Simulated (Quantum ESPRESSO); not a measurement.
## Fe3Ge: orders under volume

Wanted: the trend of the moments of Fe3Ge with volume.

Method: PBE; plane waves with GBRV 1.5 PBE potentials, no spin-orbit coupling, in Quantum ESPRESSO 7.5.

### 1. Set-up

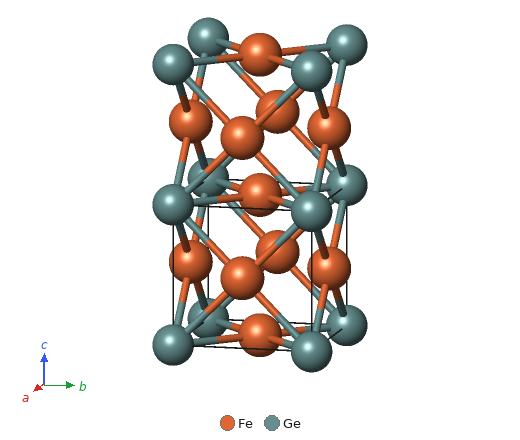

Start, viewed slightly off an axis; iron orange, germanium teal. 1×1×2 cells are drawn. Some periodic images of atoms are drawn too.

As a file:

```cif
data_structure
_symmetry_space_group_name_H-M 'Pm-3m'
_symmetry_Int_Tables_number 221
_cell_length_a 3.6605
_cell_length_b 3.6605
_cell_length_c 3.6605
_cell_angle_alpha 90.000
_cell_angle_beta 90.000
_cell_angle_gamma 90.000
_cell_volume 49.05
loop_
_atom_site_label
_atom_site_type_symbol
_atom_site_symmetry_multiplicity
_atom_site_Wyckoff_symbol
_atom_site_fract_x
_atom_site_fract_y
_atom_site_fract_z
_atom_site_occupancy
Fe1 Fe 3 c 0.00000 0.50000 0.50000 1
Ge1 Ge 1 a 0.00000 0.00000 0.00000 1
```

The cell comes from Materials Project 2023-11-01, a database of computed structures, and need not be the stable phase.

### 2. Volume 0.92, ferro +++

All lengths scale alike; the factor is that of the volume. Atoms keep their fractional places. Seeded atoms are those given a starting moment.

File pw.in:

```
&CONTROL
  calculation = 'scf'
  prefix = 'pwscf'
  outdir = './tmp'
  pseudo_dir = './pseudo'
  disk_io = 'nowf'
  tprnfor = .true.
  tstress = .true.
/
&SYSTEM
  ibrav = 0
  nat = 4
  ntyp = 2
  ecutwfc = 40
  ecutrho = 280
  nbnd = 45
  occupations = 'smearing'
  smearing = 'fd'
  degauss = 0.00367493
  nspin = 2
  starting_magnetization(1) = 0.175
  starting_magnetization(2) = 0
/
&ELECTRONS
  conv_thr = 8d-09
  electron_maxstep = 150
  mixing_beta = 0.3
/
ATOMIC_SPECIES
Fe     55.8450 fe_pbe_v1.5.uspp.F.UPF
Ge     72.6300 ge_pbe_v1.4.uspp.F.UPF
CELL_PARAMETERS angstrom
   3.5601619041    0.0000000000    0.0000000000
   0.0000000000    3.5601619041    0.0000000000
   0.0000000000    0.0000000000    3.5601619041
ATOMIC_POSITIONS crystal
Fe      0.0000000000    0.5000000000    0.5000000000
Fe      0.5000000000    0.5000000000    0.0000000000
Fe      0.5000000000    0.0000000000    0.5000000000
Ge      0.0000000000    0.0000000000    0.0000000000
K_POINTS automatic
8 8 8 0 0 0
```

On the command line:

```sh
$ OMP_NUM_THREADS=1 mpirun -n 2 pw.x -nk 2 -in pw.in > pw.out
```

What it wrote:

```text
Program PWSCF v.7.5 starts

     Message from routine setup:
     using ibrav=0 with symmetry is DISCOURAGED, use correct ibrav instead

     K-points division:     npool     =       2
     Subspace diagonalization in iterative solution of the eigenvalue problem:

     bravais-lattice index     =            0
     lattice parameter (alat)  =       6.7277  a.u.
     unit-cell volume          =     304.5130 (a.u.)^3
     number of atoms/cell      =            4
     number of atomic types    =            2
     number of electrons       =        62.00
     number of Kohn-Sham states=           45
     kinetic-energy cutoff     =      40.0000  Ry
     charge density cutoff     =     280.0000  Ry
     scf convergence threshold =      8.0E-09
     mixing beta               =       0.3000
     number of iterations used =            8  plain     mixing
     Exchange-correlation=  SLA  PW   PBX  PBC
                           (   1   4   3   4   0   0   0)

     celldm(1)=   6.727731  celldm(2)=   0.000000  celldm(3)=   0.000000
     celldm(4)=   0.000000  celldm(5)=   0.000000  celldm(6)=   0.000000

     crystal axes: (cart. coord. in units of alat)
               a(1) = (   1.000000   0.000000   0.000000 )
               a(2) = (   0.000000   1.000000   0.000000 )
               a(3) = (   0.000000   0.000000   1.000000 )

     reciprocal axes: (cart. coord. in units 2 pi/alat)
               b(1) = (  1.000000  0.000000  0.000000 )
               b(2) = (  0.000000  1.000000  0.000000 )
               b(3) = (  0.000000  0.000000  1.000000 )

     PseudoPot. # 1 for Fe read from file:
     fe_pbe_v1.5.uspp.F.UPF
     Pseudo is Ultrasoft + core correction, Zval = 16.0

     PseudoPot. # 2 for Ge read from file:
     ge_pbe_v1.4.uspp.F.UPF
     Pseudo is Ultrasoft + core correction, Zval = 14.0

     atomic species   valence    mass     pseudopotential
     Fe               16.00    55.84500     Fe( 1.00)
     Ge               14.00    72.63000     Ge( 1.00)

     Starting magnetic structure
     atomic species   magnetization
     Fe              0.175
     Ge              0.000

     48 Sym. Ops., with inversion, found

   Cartesian axes

     site n.     atom                  positions (alat units)
         1        Fe     tau(   1) = (   0.0000000   0.5000000   0.5000000  )
         2        Fe     tau(   2) = (   0.5000000   0.5000000   0.0000000  )
         3        Fe     tau(   3) = (   0.5000000   0.0000000   0.5000000  )
         4        Ge     tau(   4) = (   0.0000000   0.0000000   0.0000000  )

     number of k points=    35  Fermi-Dirac smearing, width (Ry)=  0.0037
                       cart. coord. in units 2pi/alat
        k(    1) = (   0.0000000   0.0000000   0.0000000), wk =   0.0019531
        k(    2) = (   0.0000000   0.0000000   0.1250000), wk =   0.0117188
        k(    3) = (   0.0000000   0.0000000   0.2500000), wk =   0.0117188
        k(    4) = (   0.0000000   0.0000000   0.3750000), wk =   0.0117188
        k(    5) = (   0.0000000   0.0000000  -0.5000000), wk =   0.0058594
        [... 30 further k-points ...]

     Dense  grid:    24111 G-vectors     FFT dimensions: (  36,  36,  36)

     Smooth grid:    10395 G-vectors     FFT dimensions: (  27,  27,  27)

     Check: negative core charge=   -0.000052
     Generating pointlists ...
     new r_m :   0.2917 (alat units)  1.9624 (a.u.) for type    1
     new r_m :   0.2917 (alat units)  1.9624 (a.u.) for type    2

     Initial potential from superposition of free atoms

     starting charge      58.9991, renormalised to      62.0000
     Starting wfcs are   48 randomized atomic wfcs

     Self-consistent Calculation

     iteration #  1     ecut=    40.00 Ry     beta= 0.30
     Davidson diagonalization with overlap
     ethr =  1.00E-02,  avg # of iterations =  3.5

     total energy              =    -964.29686616 Ry
     estimated scf accuracy    <       3.40456720 Ry

     total magnetization       =     6.10 Bohr mag/cell
     absolute magnetization    =     6.33 Bohr mag/cell

     iteration #  2     ecut=    40.00 Ry     beta= 0.30
     Davidson diagonalization with overlap
     ethr =  5.49E-03,  avg # of iterations =  2.0

     total energy              =    -964.64997260 Ry
     estimated scf accuracy    <       0.37069267 Ry

     total magnetization       =     6.33 Bohr mag/cell
     absolute magnetization    =     6.65 Bohr mag/cell

     [... further iterations left out ...]

     iteration # 10     ecut=    40.00 Ry     beta= 0.30
     Davidson diagonalization with overlap
     ethr =  1.28E-09,  avg # of iterations =  2.0

     total energy              =    -964.70803304 Ry
     estimated scf accuracy    <       0.00000008 Ry

     total magnetization       =     6.29 Bohr mag/cell
     absolute magnetization    =     6.74 Bohr mag/cell

     iteration # 11     ecut=    40.00 Ry     beta= 0.30
     Davidson diagonalization with overlap
     ethr =  1.22E-10,  avg # of iterations =  2.0

     Magnetic moment per site  (integrated on atomic sphere of radius R)
     atom   1 (R=0.292)  charge= 14.6260  magn=  2.1496
     atom   2 (R=0.292)  charge= 14.6260  magn=  2.1496
     atom   3 (R=0.292)  charge= 14.6260  magn=  2.1496
     atom   4 (R=0.292)  charge= 12.1270  magn= -0.1071

     End of self-consistent calculation

     [... lines left out ...]
     the Fermi energy is    19.3608 ev

!    total energy              =    -964.70803333 Ry
     estimated scf accuracy    <          5.4E-09 Ry
     smearing contrib. (-TS)   =      -0.00169601 Ry
     internal energy E=F+TS    =    -964.70633732 Ry

     The total energy is F=E-TS. E is the sum of the following terms:
     one-electron contribution =    -421.85352254 Ry
     hartree contribution      =     259.45783407 Ry
     xc contribution           =    -146.39607548 Ry
     ewald contribution        =    -655.91457337 Ry

     total magnetization       =     6.29 Bohr mag/cell
     absolute magnetization    =     6.74 Bohr mag/cell

     convergence has been achieved in  11 iterations

     Forces acting on atoms (cartesian axes, Ry/au):

     atom    1 type  1   force =     0.00000000    0.00000000    0.00000000
     atom    2 type  1   force =     0.00000000    0.00000000    0.00000000
     atom    3 type  1   force =     0.00000000    0.00000000    0.00000000
     atom    4 type  2   force =     0.00000000    0.00000000    0.00000000

     Total force =     0.000000     Total SCF correction =     0.000000

     Computing stress (Cartesian axis) and pressure

          total   stress  (Ry/bohr**3)                   (kbar)     P=      138.88
   0.00094407   0.00000000   0.00000000          138.88        0.00        0.00
   0.00000000   0.00094407   0.00000000            0.00      138.88        0.00
   0.00000000   0.00000000   0.00094407            0.00        0.00      138.88

=------------------------------------------------------------------------------=
   JOB DONE.
=------------------------------------------------------------------------------=
```

It took 31 s on 2 MPI ranks of Intel Xeon Platinum 8488C (Sapphire Rapids), shared host; peak memory 0.28 GiB.

Spin moment in the atom's sphere by atom:

| atom | spin moment in the atom's sphere (μB) |
| --- | --- |
| Fe1 | 2.15 |
| Fe2 | 2.15 |
| Fe3 | 2.15 |
| Ge4 | -0.11 |

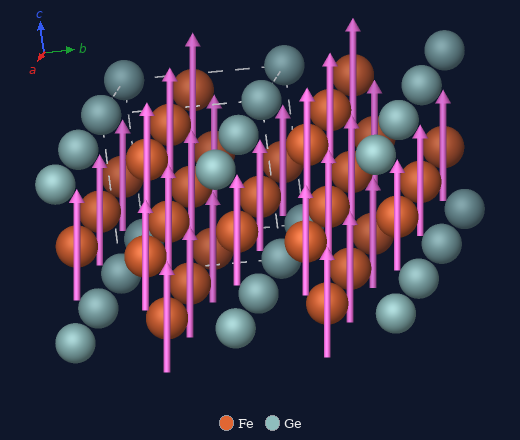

Spin moment in the atom's sphere as arrows, the longest 2.15 μB. Up and down stand for the sign. Arrows give size and sign along the axis of quantisation, drawn up and down the page. 3×2×1 cells are drawn. Some periodic images of atoms are drawn too.

Numbers from this step:

- smearing term TS: 0.02308 eV
- pressure: 13.89 GPa
- magnetization: 6.291 μB
- absolute magnetization: 6.736 μB
- final state: ferromagnetic

### 3. Volume 0.92, ferri ++-

File pw.in:

```
&CONTROL
  calculation = 'scf'
  prefix = 'pwscf'
  outdir = './tmp'
  pseudo_dir = './pseudo'
  disk_io = 'nowf'
  tprnfor = .true.
  tstress = .true.
/
&SYSTEM
  ibrav = 0
  nat = 4
  ntyp = 3
  ecutwfc = 40
  ecutrho = 280
  nbnd = 42
  occupations = 'smearing'
  smearing = 'fd'
  degauss = 0.00367493
  nspin = 2
  starting_magnetization(1) = 0.175
  starting_magnetization(2) = -0.175
  starting_magnetization(3) = 0
/
&ELECTRONS
  conv_thr = 8d-09
  electron_maxstep = 150
  mixing_beta = 0.3
/
ATOMIC_SPECIES
Fe1    55.8450 fe_pbe_v1.5.uspp.F.UPF
Fe2    55.8450 fe_pbe_v1.5.uspp.F.UPF
Ge     72.6300 ge_pbe_v1.4.uspp.F.UPF
CELL_PARAMETERS angstrom
   3.5601619041    0.0000000000    0.0000000000
   0.0000000000    3.5601619041    0.0000000000
   0.0000000000    0.0000000000    3.5601619041
ATOMIC_POSITIONS crystal
Fe1     0.0000000000    0.5000000000    0.5000000000
Fe1     0.5000000000    0.5000000000    0.0000000000
Fe2     0.5000000000    0.0000000000    0.5000000000
Ge      0.0000000000    0.0000000000    0.0000000000
K_POINTS automatic
8 8 8 0 0 0
```

What it wrote:

```text
     [... lines left out ...]
Program PWSCF v.7.5 starts
     [... lines left out ...]
     number of atoms/cell      =            4
     [... lines left out ...]
     number of electrons       =        62.00
     number of Kohn-Sham states=           42
     kinetic-energy cutoff     =      40.0000  Ry
     charge density cutoff     =     280.0000  Ry
     scf convergence threshold =      8.0E-09
     [... lines left out ...]
     16 Sym. Ops., with inversion, found
     [... lines left out ...]
     number of k points=    75  Fermi-Dirac smearing, width (Ry)=  0.0037
     [... lines left out ...]
     iteration # 23     ecut=    40.00 Ry     beta= 0.30
     [... lines left out ...]
     Magnetic moment per site  (integrated on atomic sphere of radius R)
     atom   1 (R=0.292)  charge= 14.6225  magn=  1.8211
     atom   2 (R=0.292)  charge= 14.6225  magn=  1.8211
     atom   3 (R=0.292)  charge= 14.6279  magn= -1.7441
     atom   4 (R=0.292)  charge= 12.1236  magn= -0.0207
     [... lines left out ...]
     the Fermi energy is    19.1987 ev
!    total energy              =    -964.66289668 Ry
     estimated scf accuracy    <          9.0E-10 Ry
     smearing contrib. (-TS)   =      -0.00369635 Ry
     [... lines left out ...]
     total magnetization       =     1.88 Bohr mag/cell
     absolute magnetization    =     5.62 Bohr mag/cell
     convergence has been achieved in  23 iterations
     [... lines left out ...]
     Total force =     0.000000     Total SCF correction =     0.000000
     [... lines left out ...]
          total   stress  (Ry/bohr**3)                   (kbar)     P=      110.92
     [... lines left out ...]
```

It took 1.8 min on 2 MPI ranks; peak memory 0.35 GiB; 3.6 min of CPU time.

Spin moment in the atom's sphere by atom:

| atom | spin moment in the atom's sphere (μB) |
| --- | --- |
| Fe1 | 1.82 |
| Fe2 | 1.82 |
| Fe3 | -1.74 |
| Ge4 | -0.02 |

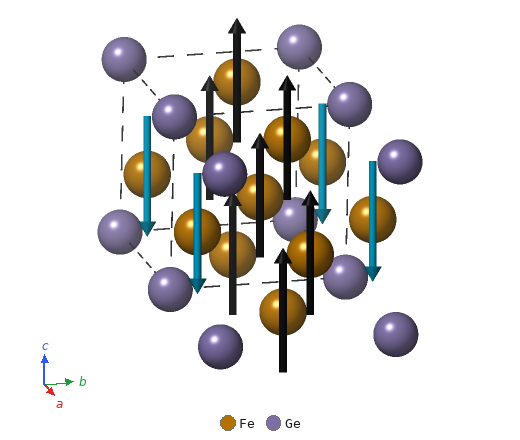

Spin moment in the atom's sphere as arrows, the longest 1.82 μB. Up and down stand for the sign. Arrows give size and sign along the axis of quantisation, drawn up and down the page. The two directions have two colours. 2×1×1 cells are drawn. Some periodic images of atoms are drawn too.

Numbers from this step:

| Item | Value |
| --- | --- |
| smearing term TS | 0.05029 eV |
| pressure | 11.09 GPa |
| magnetization | 1.879 μB |
| absolute magnetization | 5.62 μB |
| final state | ferrimagnetic |

### 4. Volume 0.92, no spin polarisation

File pw.in:

```
&CONTROL
  calculation = 'scf'
  prefix = 'pwscf'
  outdir = './tmp'
  pseudo_dir = './pseudo'
  disk_io = 'nowf'
  tprnfor = .true.
  tstress = .true.
/
&SYSTEM
  ibrav = 0
  nat = 4
  ntyp = 2
  ecutwfc = 40
  ecutrho = 280
  nbnd = 41
  occupations = 'smearing'
  smearing = 'fd'
  degauss = 0.00367493
/
&ELECTRONS
  conv_thr = 8d-09
  electron_maxstep = 150
  mixing_beta = 0.3
/
ATOMIC_SPECIES
Fe     55.8450 fe_pbe_v1.5.uspp.F.UPF
Ge     72.6300 ge_pbe_v1.4.uspp.F.UPF
CELL_PARAMETERS angstrom
   3.5601619041    0.0000000000    0.0000000000
   0.0000000000    3.5601619041    0.0000000000
   0.0000000000    0.0000000000    3.5601619041
ATOMIC_POSITIONS crystal
Fe      0.0000000000    0.5000000000    0.5000000000
Fe      0.5000000000    0.5000000000    0.0000000000
Fe      0.5000000000    0.0000000000    0.5000000000
Ge      0.0000000000    0.0000000000    0.0000000000
K_POINTS automatic
8 8 8 0 0 0
```

What it wrote:

```text
     [... lines left out ...]
Program PWSCF v.7.5 starts
     [... lines left out ...]
     number of atoms/cell      =            4
     [... lines left out ...]
     number of electrons       =        62.00
     number of Kohn-Sham states=           41
     kinetic-energy cutoff     =      40.0000  Ry
     charge density cutoff     =     280.0000  Ry
     scf convergence threshold =      8.0E-09
     [... lines left out ...]
     48 Sym. Ops., with inversion, found
     [... lines left out ...]
     number of k points=    35  Fermi-Dirac smearing, width (Ry)=  0.0037
     [... lines left out ...]
     iteration # 12     ecut=    40.00 Ry     beta= 0.30
     [... lines left out ...]
     the Fermi energy is    18.7804 ev
!    total energy              =    -964.62633627 Ry
     estimated scf accuracy    <          1.7E-10 Ry
     smearing contrib. (-TS)   =      -0.00672474 Ry
     [... lines left out ...]
     convergence has been achieved in  12 iterations
     [... lines left out ...]
     Total force =     0.000000     Total SCF correction =     0.000000
     [... lines left out ...]
          total   stress  (Ry/bohr**3)                   (kbar)     P=      -12.24
     [... lines left out ...]
```

Run time: 17 s. Hardware: 2 MPI ranks; peak memory 0.24 GiB; 33 s of CPU time.

Read from the output:

| Item | Value |
| --- | --- |
| smearing term TS | 0.09149 eV |
| pressure | -1.224 GPa |
| final state | non-magnetic (no spin polarisation) |

### 5. Volume 1.08, ferro +++

pw.in: that of step 4 with these lines changed.

```diff
@@ -15,3 +15,3 @@
   ecutrho = 280
-  nbnd = 41
+  nbnd = 45
   occupations = 'smearing'
@@ -19,2 +19,5 @@
   degauss = 0.00367493
+  nspin = 2
+  starting_magnetization(1) = 0.175
+  starting_magnetization(2) = 0
 /
@@ -29,5 +32,5 @@
 CELL_PARAMETERS angstrom
-   3.5601619041    0.0000000000    0.0000000000
-   0.0000000000    3.5601619041    0.0000000000
-   0.0000000000    0.0000000000    3.5601619041
+   3.7556207052    0.0000000000    0.0000000000
+   0.0000000000    3.7556207052    0.0000000000
+   0.0000000000    0.0000000000    3.7556207052
 ATOMIC_POSITIONS crystal
```

What it wrote:

```text
     [... lines left out ...]
Program PWSCF v.7.5 starts
     [... lines left out ...]
     number of atoms/cell      =            4
     [... lines left out ...]
     number of electrons       =        62.00
     number of Kohn-Sham states=           45
     kinetic-energy cutoff     =      40.0000  Ry
     charge density cutoff     =     280.0000  Ry
     scf convergence threshold =      8.0E-09
     [... lines left out ...]
     48 Sym. Ops., with inversion, found
     [... lines left out ...]
     number of k points=    35  Fermi-Dirac smearing, width (Ry)=  0.0037
     [... lines left out ...]
     iteration # 12     ecut=    40.00 Ry     beta= 0.30
     [... lines left out ...]
     Magnetic moment per site  (integrated on atomic sphere of radius R)
     atom   1 (R=0.292)  charge= 14.7180  magn=  2.5096
     atom   2 (R=0.292)  charge= 14.7180  magn=  2.5096
     atom   3 (R=0.292)  charge= 14.7180  magn=  2.5096
     atom   4 (R=0.292)  charge= 12.2965  magn= -0.1253
     [... lines left out ...]
     the Fermi energy is    16.0452 ev
!    total energy              =    -964.70420128 Ry
     estimated scf accuracy    <          2.7E-09 Ry
     smearing contrib. (-TS)   =      -0.00182974 Ry
     [... lines left out ...]
     total magnetization       =     7.26 Bohr mag/cell
     absolute magnetization    =     7.89 Bohr mag/cell
     convergence has been achieved in  12 iterations
     [... lines left out ...]
     Total force =     0.000000     Total SCF correction =     0.000000
     [... lines left out ...]
          total   stress  (Ry/bohr**3)                   (kbar)     P=     -112.70
     [... lines left out ...]
```

It took 39 s on 2 MPI ranks; peak memory 0.31 GiB; 77 s of CPU time.

Numbers from this step:

| Item | Value |
| --- | --- |
| smearing term TS | 0.02489 eV |
| pressure | -11.27 GPa |
| magnetization | 7.259 μB |
| absolute magnetization | 7.887 μB |
| final state | ferromagnetic |
| largest moment | 2.510 μB |

### 6. Trends

The runs not shown differ from these in the moved quantity alone.

Ferrimagnetic means that a moment over 0.15 μB on a transition or rare-earth metal, induced ones included, opposes the net moment. States, by row:

| volume | ferro +++ | ferri ++- | no spin polarisation |
| --- | --- | --- | --- |
| 0.92 | ferromagnetic | ferrimagnetic | non-magnetic |
| 0.96 | ferromagnetic | ferrimagnetic | non-magnetic |
| 1 | ferromagnetic | ferrimagnetic | non-magnetic |
| 1.04 | ferromagnetic | ferrimagnetic | non-magnetic |
| 1.08 | ferromagnetic | ferrimagnetic | non-magnetic |

Largest site moment against volume:

| volume (factor) | ferro +++ (μB) | ferri ++- (μB) |
| --- | --- | --- |
| 0.9200 | 2.15 | 1.82 |
| 0.9600 | 2.22 | 2.08 |
| 1.0000 | 2.29 | 2.30 |
| 1.0400 | 2.40 | 2.46 |
| 1.0800 | 2.51 | 2.58 |

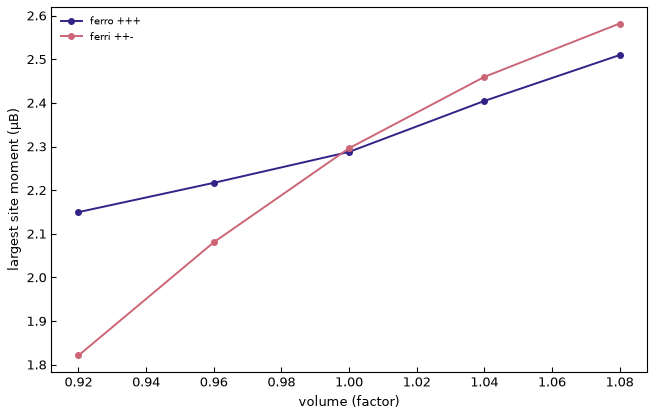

Largest site moment against volume.

The energy less that of the parallel start by volume; values in meV a seeded atom:

| volume (factor) | ferri ++- | no spin polarisation |
| --- | --- | --- |
| 0.9200 | 205 | 371 |
| 0.9600 | 211 | 431 |
| 1.0000 | 210 | 490 |
| 1.0400 | 205 | 549 |
| 1.0800 | 200 | 609 |

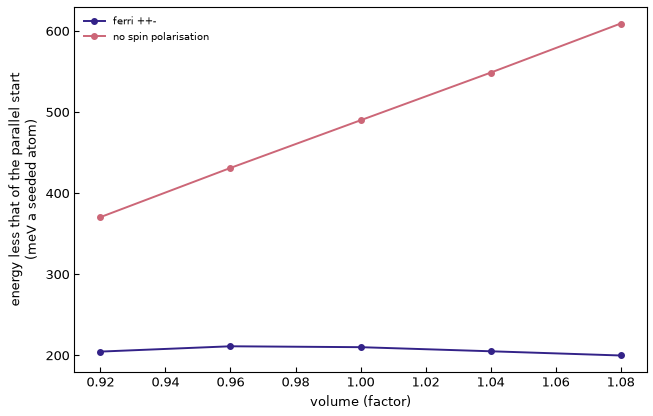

Energy less that of the parallel start, plotted against volume.

Energy over the lowest against volume; values in meV an atom:

| volume (factor) | ferro +++ | ferri ++- | no spin polarisation |
| --- | --- | --- | --- |
| 0.9200 | 31.0 | 185 | 309 |
| 0.9600 | 2.88 | 161 | 326 |
| 1.0000 | 0 | 158 | 367 |
| 1.0400 | 15.6 | 169 | 427 |
| 1.0800 | 44.0 | 194 | 501 |

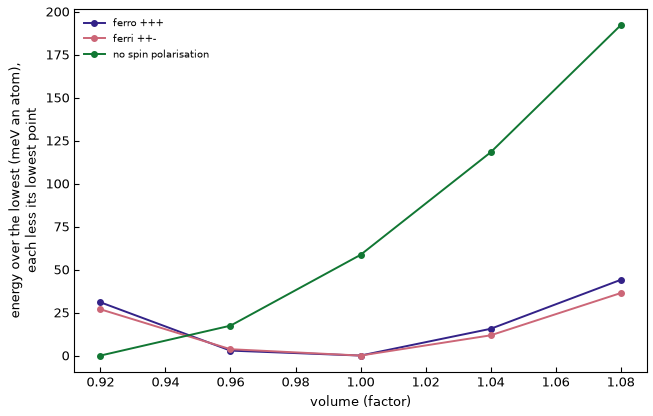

Energy over the lowest, plotted against volume. Each curve is drawn from its own lowest point.

### 7. Outcome

```
moment, parallel start       : 2.15 to 2.51 μB
states met from these starts : ferrimagnetic and ferromagnetic
```

The moment of the parallel start goes from 2.15 μB at 0.92 to 2.51 μB at 1.08. The net moment of the cell goes from 6.29 to 7.26 μB. The radius of the spheres follows the nearest distance, so part of the change of the site moments is the spheres'. The largest moment of the start ferri ++- lies between 1.82 and 2.58 μB. The start ferri ++- lies over the parallel one at every finished point, by 200 to 211 meV a seeded atom.

[Logs and program files are shortened in this print: banners, set-up blocks, solver, clock and traceback lines can be left out without a mark of their own.]

[Logs are printed without paths, hosts, clocks, repeated set-up lines and the standing remarks that a program may print on its own settings, such as how far it seeks lower states.]

[Hosts, paths, dates, database ids (printed as entryN), source tags and the programs' standing remarks are cut or masked in the printed files.]

[Where a cell is said to come from a database of computed structures, the database is the Materials Project.]
